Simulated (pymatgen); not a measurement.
# Which structure gives this powder pattern?

A compound of calcium and oxygen in the ratio 1 : 1, with a density of 3.34 g/cm³, gives this powder pattern with Co Kα radiation (1.7903 Å). What is its structure?

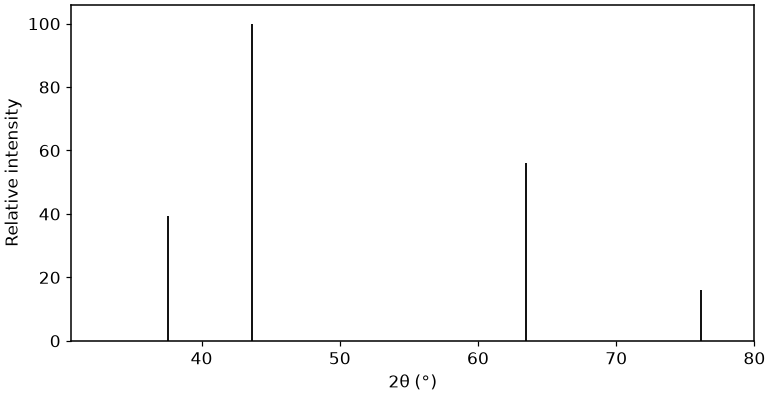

## Solution

1. With Co Kα radiation (1.7903 Å) the first four lines stand at 2θ = 37.58°, 43.67°, 63.48° and 76.17°. Their sin² θ stand to each other as 3, 4, 8 and 11, sums of three squares. Only lines with all indices odd or all even occur, so the lattice is face-centred cubic, with a = 4.813 Å.
2. A formula unit weighs 56.1 g/mol. With the density of 3.34 g/cm³ the cell holds ρa³N_A/M = 4.00 of them, so four.
3. Four calcium atoms on a face-centred lattice leave two likely places for the four oxygen atoms: halfway along the edges (rock salt) or at a quarter of the cell's diagonals (zinc blende). In rock salt the two kinds scatter in phase for (200) and in opposite phase for (111); in zinc blende it is (200) that they weaken. Counting electrons, (200) should have about 2.9 times the intensity of (111) in rock salt and 0.17 times in zinc blende. The pattern shows 2.5, so it is rock salt.

CaO has the rock salt structure, space group Fm3̄m, a = 4.813 Å. Each atom has six neighbours of the other kind at a/2 = 2.41 Å. (The pattern is a simulation.)

Cost of the run (pymatgen, X-ray powder pattern, CaO): 2.5 s of wall time on 1 thread of Arm Neoverse N1, shared host.
